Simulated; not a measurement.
# LaN: zone-centre modes as displacements

LaN, tetragonal, space group P4/nmm (No. 129). The arrows show how the atoms move in three of the vibrations at the zone centre; half a period later all arrows turn round. Modes computed with LDA by linear response.

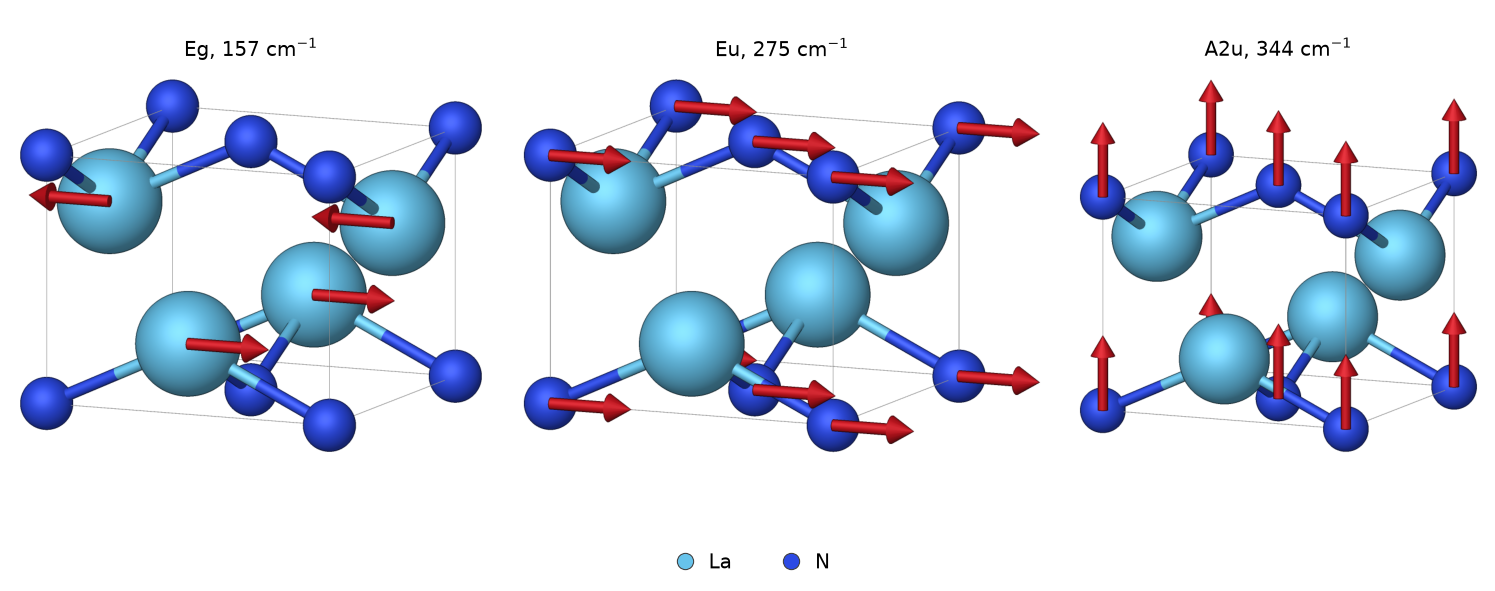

- The Eg mode at 157 cm⁻¹ is twofold, so the motion can also point elsewhere; in it La has 100 % of the kinetic energy. It absorbs no infrared light.
- The Eu mode at 275 cm⁻¹ is twofold, so the motion can also point elsewhere; in it N has 91 % of the kinetic energy. It absorbs infrared light.
- The A2u mode at 344 cm⁻¹: N has 91 % of the kinetic energy. It absorbs infrared light.
- The electric field that a polar vibration sets up near the zone centre splits off a longitudinal mode at a higher frequency, which isn't drawn here.

This is not the usual form of LaN, which has the space group Fm3̄m.

Run time: 29 s on 4 threads of Intel Xeon Platinum 8488C (Sapphire Rapids), shared host (DFPT phonons, LDA, LaN, 4 atoms, k-mesh 6×6×8, cutoff 420 eV).
